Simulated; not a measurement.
# Heat capacity of CaF₂ from its phonons

Fluorite (CaF₂) in the cubic space group Fm3̄m, with a = 5.440 Å. The phonons behind the curve were computed with r²SCAN from displaced atoms in supercells that cover a 6 × 6 × 6 mesh of wavevectors, at the computed lattice constants.

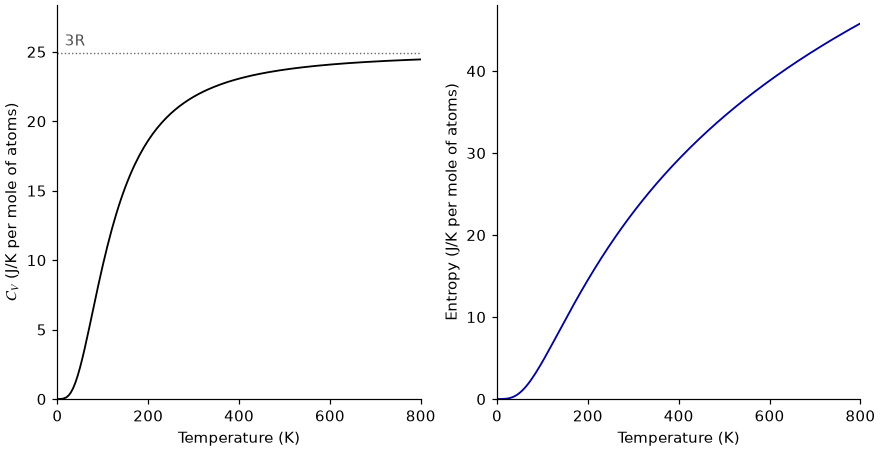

At 300 K the heat capacity is 21.8 J/K per mole of atoms, 87 % of the classical 3R = 24.9. It passes half of the classical value at 122 K. The highest phonon frequency is 476 cm⁻¹, which corresponds to 684 K: far below that temperature the stiffest modes are hardly excited. The vibrational entropy at 300 K is 22.8 J/K per mole of atoms. The calculation is harmonic and at constant volume, so a measured heat capacity at constant pressure lies somewhat higher at high temperature.

Run time: 13 min on 1 × NVIDIA GB200 (shared by up to 2 runs) with 18 threads of Arm Neoverse V2, shared host (finite-displacement phonons and thermal conductivity, r2SCAN, CaF2, 3 atoms in the unit cell, k-mesh 6×6×6, cutoff 500 eV, q-mesh 6×6×6, third-order supercell 3×3×3, dense mesh 19×19×19).
